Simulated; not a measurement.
# CaBr₂: crystal structure

CaBr₂ in the orthorhombic space group Pnnm, with a = 6.587 Å, b = 6.935 Å and c = 4.337 Å. This is the relaxed structure, by r²SCAN.

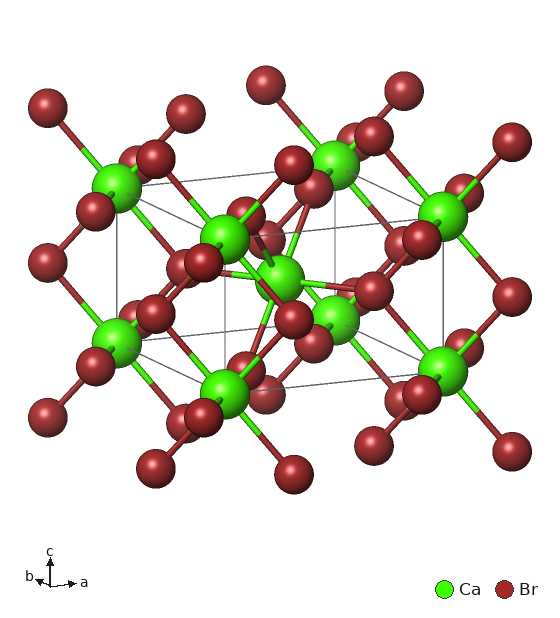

The frame is the conventional cell. Atoms beyond the cell are drawn where they complete the neighbours of those inside.

**How many Br atoms surround each Ca, and how are they arranged?** Six Br, at the corners of an octahedron, 2.90–2.92 Å away.

**And seen from Br: to which atoms is it bound?** To three Ca.

**Which formula do these two numbers give?** Each Ca has 6 bonds to Br and each Br has 3 to Ca, so there are 6/3 = 2 Br for each Ca: CaBr₂.

The structure is taken as given: this run doesn't tell whether it is the form that the compound takes at room conditions.

Measured cost: 32 s on 4 threads of Arm Neoverse V1, shared host (cell relaxation, r2SCAN, CaBr2, 6 atoms, k-mesh 4×4×6, cutoff 500 eV).
